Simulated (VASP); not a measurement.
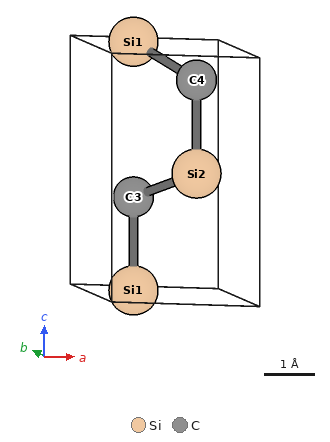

*The input geometry (ball-and-stick view of the cell of the calculation, seen slightly off an axis; atoms are numbered from 1 in the order of the input).*

Near neighbours in the crystal (not all of them lie inside the picture): Si has 4 C at 1.88 to 1.90 Å; C has 4 Si at 1.88 to 1.90 Å.

**SiC: Born-charge calculation (part 1 of 2)**

System: SiC (P6₃mc, 4 atoms in the cell).
Method: Kohn-Sham DFT of a periodic cell, PBE, VASP PAW PBE potentials, recommended, no spin polarisation (VASP 6.6.1).

The structure derives from an entry of the Crystallography Open Database.

INCAR
```
SYSTEM = SiC
ALGO = Normal ; EDIFF = 1E-8
ENCUT = 350 ; GGA = PE
IBRION = 8 ; ISIF = 2
ISMEAR = 0 ; KPAR = 4
LASPH = .TRUE. ; LCHARG = .FALSE.
LEPSILON = .TRUE. ; LREAL = .FALSE.
LWAVE = .FALSE. ; NELM = 80
NSW = 1 ; PREC = Accurate
SIGMA = 0.02
```

KPOINTS
```
k-points
0
G
  12 12 6
  0 0 0
```

POSCAR
```
SiC                                     
1.0
    3.0755687645      0.0000000000      0.0000000000
   -1.5377843822      2.6635206791      0.0000000000
    0.0000000000      0.0000000000      5.0471024967
  Si              C             
     2     2
Direct
     0.3333333300000021    0.6666666699999979    0.0045847618214623
     0.6666666699999979    0.3333333300000021    0.5045847618214623
     0.3333333300000021    0.6666666699999979    0.3804152381785357
     0.6666666699999979    0.3333333300000021    0.8804152381785357
```

Run on 4 threads of Intel Xeon @ 2.50GHz (Skylake/Cascade Lake), 64 GiB of memory available, shared host.

Launched with:
```bash
cat potpaw_PBE.64/Si/POTCAR potpaw_PBE.64/C/POTCAR > POTCAR
mpirun -np 4 vasp_std > vasp.out
```

OSZICAR
```
N       E                     dE             d eps       ncg     rms          rms(c)
DAV:   1     0.222644199318E+02    0.22264E+02   -0.58827E+03  1832   0.864E+02
DAV:   2    -0.315085126159E+02   -0.53773E+02   -0.49512E+02  2652   0.163E+02
DAV:   3    -0.337171726827E+02   -0.22087E+01   -0.21993E+01  2388   0.334E+01
DAV:   4    -0.337395025765E+02   -0.22330E-01   -0.22316E-01  2192   0.388E+00
DAV:   5    -0.337398859929E+02   -0.38342E-03   -0.38336E-03  2356   0.474E-01    0.124E+01
DAV:   6    -0.302361663362E+02    0.35037E+01   -0.10060E+01  2216   0.201E+01    0.558E+00
DAV:   7    -0.301317984694E+02    0.10437E+00   -0.93703E-01  2340   0.626E+00    0.245E+00
DAV:   8    -0.301164643156E+02    0.15334E-01   -0.48687E-02  2132   0.159E+00    0.519E-01
DAV:   9    -0.301157121146E+02    0.75220E-03   -0.64777E-03  2264   0.609E-01    0.134E-01
DAV:  10    -0.301159695593E+02   -0.25744E-03   -0.66830E-04  2136   0.185E-01    0.526E-02
[... 142 further cycles ...]
RMM:   5    -0.134707653333E+00   -0.22765E-03   -0.37549E-05  4092   0.450E-02    0.871E-03
RMM:   6    -0.134760678392E+00   -0.53025E-04   -0.20038E-06  4272   0.124E-02    0.249E-03
RMM:   7    -0.134726076284E+00    0.34602E-04   -0.13147E-06  4084   0.678E-03    0.965E-04
RMM:   8    -0.134735438092E+00   -0.93618E-05   -0.48611E-07  4267   0.186E-03    0.266E-04
RMM:   9    -0.134737219746E+00   -0.17817E-05    0.39567E-08  4424   0.686E-04    0.109E-04
RMM:  10    -0.134736876280E+00    0.34347E-06   -0.17835E-07  4225   0.278E-04    0.310E-05
RMM:  11    -0.134736928470E+00   -0.52190E-07   -0.28870E-07  4527   0.769E-05    0.886E-06
RMM:  12    -0.134736842161E+00    0.86309E-07   -0.13080E-08  4332   0.322E-05    0.274E-06
RMM:  13    -0.134736855264E+00   -0.13103E-07   -0.68766E-09  4327   0.115E-05    0.214E-06
RMM:  14    -0.134736853243E+00    0.20209E-08    0.10148E-08  4080   0.714E-06    0.803E-07
 Linear response finished
```

Parts of OUTCAR
```
SYSTEM = SiC
   EDIFF = 1E-8
   ENCUT = 350
   GGA = PE
   IBRION = 8
   ISIF = 2
   ISMEAR = 0
   LASPH = .TRUE.
   LEPSILON = .TRUE.
   LREAL = .FALSE.
   NELM = 80
   NSW = 1
   PREC = Accurate

 ion  position               nearest neighbor table
   1  0.333  0.667  0.005-   4 1.88   4 1.88   4 1.88   3 1.90   2 3.09   2 3.09   2 3.09   2 3.09
                             2 3.09   2 3.09
   2  0.667  0.333  0.505-   3 1.88   3 1.88   3 1.88   4 1.90   1 3.09   1 3.09   1 3.09   1 3.09
                             1 3.09   1 3.09
   3  0.333  0.667  0.380-   2 1.88   2 1.88   2 1.88   1 1.90
   4  0.667  0.333  0.880-   1 1.88   1 1.88   1 1.88   2 1.90

  LATTYP: Found a hexagonal cell.
 ALAT       =     3.0755687645
 C/A-ratio  =     1.6410306136

  Lattice vectors:

 A1 = (   3.0755687645,   0.0000000000,   0.0000000000)
 A2 = (  -1.5377843822,   2.6635206791,   0.0000000000)
 A3 = (   0.0000000000,   0.0000000000,   5.0471024967)

Analysis of symmetry for initial positions (statically):
=====================================================================
 Subroutine PRICEL returns:
 Original cell was already a primitive cell.

 Routine SETGRP: Setting up the symmetry group for a
 hexagonal supercell.

 Subroutine GETGRP returns: Found 12 space group operations
 (whereof  6 operations were pure point group operations)
 out of a pool of 24 trial point group operations.

The static configuration has the point symmetry C_3v.
 The point group associated with its full space group is C_6v.

Analysis of symmetry for dynamics (positions and initial velocities):
=====================================================================
 Subroutine PRICEL returns:
 Original cell was already a primitive cell.

 Routine SETGRP: Setting up the symmetry group for a
 hexagonal supercell.

 Subroutine GETGRP returns: Found 12 space group operations
 (whereof  6 operations were pure point group operations)
 out of a pool of 24 trial point group operations.

The dynamic configuration has the point symmetry C_3v.
 The point group associated with its full space group is C_6v.

 Subroutine INISYM returns: Found 12 space group operations
 (whereof  6 operations are pure point group operations),
 and found     1 'primitive' translations

----------------------------------------------------------------------------------------

                                     Primitive cell

  volume of cell :      41.3451

  direct lattice vectors                    reciprocal lattice vectors
     3.075568764  0.000000000  0.000000000     0.325143112  0.187721464  0.000000000
    -1.537784382  2.663520679  0.000000000     0.000000000  0.375442927  0.000000000
     0.000000000  0.000000000  5.047102497     0.000000000  0.000000000  0.198133484

  length of vectors
     3.075568764  3.075568763  5.047102497     0.375442927  0.375442927  0.198133484

  position of ions in fractional coordinates (direct lattice)
     0.333333330  0.666666670  0.004584762
     0.666666670  0.333333330  0.504584762
     0.333333330  0.666666670  0.380415238
     0.666666670  0.333333330  0.880415238

  ion indices of the primitive-cell ions
   primitive index   ion index
                 1           1
                 2           2
                 3           3
                 4           4

----------------------------------------------------------------------------------------

 KPOINTS: k-points

Automatic generation of k-mesh.
 Grid dimensions read from file:
 generate k-points for:   12   12    6

 Generating k-lattice:

  Cartesian coordinates                     Fractional coordinates (reciprocal lattice)
     0.027095259  0.015643455  0.000000000     0.083333333  0.000000000  0.000000000
     0.000000000  0.031286911  0.000000000     0.000000000  0.083333333  0.000000000
     0.000000000  0.000000000  0.033022247     0.000000000  0.000000000  0.166666667

  Length of vectors
     0.031286911  0.031286911  0.033022247

  Shift w.r.t. Gamma in fractional coordinates (k-lattice)
     0.000000000  0.000000000  0.000000000

 Subroutine IBZKPT returns following result:
 ===========================================

 Found     76 irreducible k-points:

 Following reciprocal coordinates:
            Coordinates               Weight
  0.000000  0.000000  0.000000      1.000000
  0.083333 -0.000000  0.000000      6.000000
  0.166667 -0.000000  0.000000      6.000000
  0.250000 -0.000000  0.000000      6.000000
  0.333333 -0.000000  0.000000      6.000000
  0.416667 -0.000000  0.000000      6.000000
  0.500000 -0.000000  0.000000      3.000000
  0.083333  0.083333  0.000000      6.000000
  0.166667  0.083333  0.000000     12.000000
  0.250000  0.083333  0.000000     12.000000
  0.333333  0.083333  0.000000     12.000000
  0.416667  0.083333  0.000000     12.000000
  0.166667  0.166667  0.000000      6.000000
  0.250000  0.166667  0.000000     12.000000
  0.333333  0.166667  0.000000     12.000000
  0.416667  0.166667  0.000000      6.000000
  0.250000  0.250000  0.000000      6.000000
  0.333333  0.250000  0.000000     12.000000
  0.333333  0.333333  0.000000      2.000000
  0.000000  0.000000  0.166667      2.000000
  0.083333 -0.000000  0.166667     12.000000
  0.166667 -0.000000  0.166667     12.000000
  0.250000 -0.000000  0.166667     12.000000
  0.333333 -0.000000  0.166667     12.000000
 [... further k-points ...]
   k-points           NKPTS =     76   k-points in BZ     NKDIM =     76   number of bands    NBANDS=     12
   number of dos      NEDOS =    301   number of ions     NIONS =      4
   total plane-waves  NPLWV =  12800
   dimension x,y,z NGX =    20 NGY =   20 NGZ =   32
   dimension x,y,z NGXF=    40 NGYF=   40 NGZF=   64
   ions per type =               2   2
   NGX,Y,Z   is equivalent  to a cutoff of  10.81, 10.81, 10.54 a.u.
   NGXF,Y,Z  is equivalent  to a cutoff of  21.62, 21.62, 21.08 a.u.
 SYSTEM =  SiC
   PREC   = accura    normal or accurate (medium, high low for compatibility)
   ISTART =      0    job   : 0-new  1-cont  2-samecut
   ICHARG =      2    charge: 1-file 2-atom 10-const
   ISPIN  =      1    spin polarized calculation?
   LNONCOLLINEAR =      F non collinear calculations
   LSORBIT =      F    spin-orbit coupling
   LASPH  =      T    aspherical Exc in radial PAW
   ENCUT  =  350.0 eV  25.72 Ry    5.07 a.u.   4.69  4.69  7.70*2*pi/ulx,y,z
   NELM   =     80;   NELMIN=  2; NELMDL= -5     # of ELM steps
   EDIFF  = 0.1E-07   stopping-criterion for ELM
   LREAL  =      F    real-space projection
   EDIFFG = 0.1E-06   stopping-criterion for IOM
   NSW    =      1    number of steps for IOM
   IBRION =      8    ionic relax: 0-MD 1-quasi-New 2-CG
   NFREE  =      0    steps in history (QN), initial steepest desc. (CG)
   ISIF   =      2    stress and relaxation
   ISYM   =      2    0-nonsym 1-usesym 2-fastsym
   POTIM  = 0.5000    time-step for ionic-motion
   TEBEG  =    0.0;   TEEND  =   0.0 temperature during run
   PSTRESS=    0.0 pullay stress
   NELECT =      16.0000    total number of electrons
   NUPDOWN=      -1.0000    fix difference up-down
   EMIN   =  10.00;   EMAX   =-10.00  energy-range for DOS
   EFERMI =   0.00;   METHOD = LEGACY
   ISMEAR =     0;   SIGMA  =   0.02  broadening in eV -4-tet -1-fermi 0-gaus
   EFERMI_NEDOS =   21; number of points for ismear=-14 and -15
   IALGO  =     38    algorithm
   IMIX   =      4    mixing-type and parameters
     AMIX     =   0.40;   BMIX     =  1.00
     AMIX_MAG =   1.60;   BMIX_MAG =  1.00
  volume/ion in A,a.u.               =      10.34        69.75
  Fermi-wavevector in a.u.,A,eV,Ry     =   1.193000  2.254442 19.364464  1.423248
  Thomas-Fermi vector in A             =   2.329024
   LORBIT       =      0    0 simple, 1 ext, 2 COOP (PROOUT), +10 PAW based schemes
   GGA     = PE    functional components
   LHFCALC =     F    Hartree Fock is set to
   AEXX    =    0.0000 exact exchange contribution
   IVDW    =     0    specifies the selected vdW correction
   LEPSILON=     T    determine dielectric tensor
   LRPA    =     F    only Hartree local field effects (RPA)
 non-spin polarized calculation
 Gauss-broadening in eV      SIGMA  =   0.02
  energy-cutoff  :      350.00
  volume of cell :       41.35
 maximum number of plane-waves:       628
 NGX is ok and might be reduce to    20
   NGX =  9   NGY =  9   NGZ = 15

--------------------------------------- Ionic step        1  -------------------------------------------

 number of electron      16.0000000 magnetization

 E-fermi :   8.3457     XC(G=0): -11.3520     alpha+bet :-16.4502

 val. band max:        8.2628301185   @ k =   0.0000   0.0000   0.0000
 cond. band min:      10.5469187454   @ k =   0.3333   0.3333   0.0000
 fundamental gap:      2.2840886269
 Fermi energy:         8.3457302672

 k-point     1 :       0.0000    0.0000    0.0000
  band No.  band energies     occupation
      1      -7.3165      2.00000
      2      -3.7530      2.00000
      3      -0.4343      2.00000
      4       6.9495      2.00000
      5       6.9495      2.00000
      6       8.1561      2.00000
      7       8.2628      2.00000
      8       8.2628      2.00000
      9      13.0672      0.00000
     10      14.4637      0.00000
     11      14.9367      0.00000
     12      14.9367      0.00000

 k-point     2 :       0.0833   -0.0000    0.0000
  band No.  band energies     occupation
      1      -7.1960      2.00000
      2      -3.6502      2.00000
      3      -0.3239      2.00000
      4       6.2632      2.00000
      5       6.7399      2.00000
      6       7.8061      2.00000
      7       8.0804      2.00000
      8       8.2005      2.00000
      9      13.4791      0.00000
     10      14.4621      0.00000
     11      14.9527      0.00000
     12      15.1876      0.00000

 k-point     3 :       0.1667   -0.0000    0.0000
  band No.  band energies     occupation
      1      -6.8377      2.00000
      2      -3.3512      2.00000
      3      -0.0005      2.00000
      4       4.7723      2.00000
      5       6.2590      2.00000
      6       6.6880      2.00000
      7       7.7957      2.00000
      8       7.9812      2.00000
      9      13.1441      0.00000
     10      15.0345      0.00000
     11      15.3808      0.00000
     12      15.5862      0.00000

 k-point     4 :       0.2500   -0.0000    0.0000
  band No.  band energies     occupation
      1      -6.2528      2.00000
      2      -2.8929      2.00000
      3       0.4900      2.00000
      4       3.1501      2.00000
      5       5.3003      2.00000
      6       5.7413      2.00000
      7       7.2518      2.00000
      8       7.6668      2.00000
      9      12.3213      0.00000
     10      14.1215      0.00000
     11      15.5167      0.00000
     12      15.9286      0.00000

 k-point     5 :       0.3333   -0.0000    0.0000
  band No.  band energies     occupation
      1      -5.4695      2.00000
      2      -2.3983      2.00000
      3       0.8240      2.00000
      4       2.0455      2.00000
      5       3.8898      2.00000
      6       5.3130      2.00000
      7       6.4304      2.00000
      8       7.3612      2.00000
      9      11.6390      0.00000
     10      13.1792      0.00000
     11      15.4679      0.00000
     12      15.7219      0.00000

 [... the levels of 18 k-points are left out ...]

 k-point    24 :       0.3333   -0.0000    0.1667
  band No.  band energies     occupation
      1      -5.3415      2.00000
      2      -2.7895      2.00000
      3       0.9331      2.00000
      4       2.6219      2.00000
      5       3.4809      2.00000
      6       5.4134      2.00000
      7       6.6613      2.00000
      8       7.1670      2.00000
      9      11.6581      0.00000
     10      12.7598      0.00000
     11      15.1069      0.00000
     12      16.1170      0.00000

 [... further k-points ...]

  FORCE on cell =-STRESS in cart. coord.  units (eV):
  Direction    XX          YY          ZZ          XY          YZ          ZX
  --------------------------------------------------------------------------------------
  -------------------------------------------------------------------------------------
  Total        0.0021550      0.0021550      0.0000042      0.0000000      0.0000000      0.0000000
  in kB        0.0835094      0.0835094      0.0001639      0.0000000      0.0000000      0.0000000
  external PRESSURE =       0.0557276 kB  Pullay stress =       0.0000000 kB

 VOLUME and BASIS-vectors are now :
```

The VASP run behind this (4 atoms in its input) took 2.9 min (wall time) on 4 MPI ranks of Intel Xeon Platinum 8259CL (Skylake/Cascade Lake). The machine was shared with other jobs.
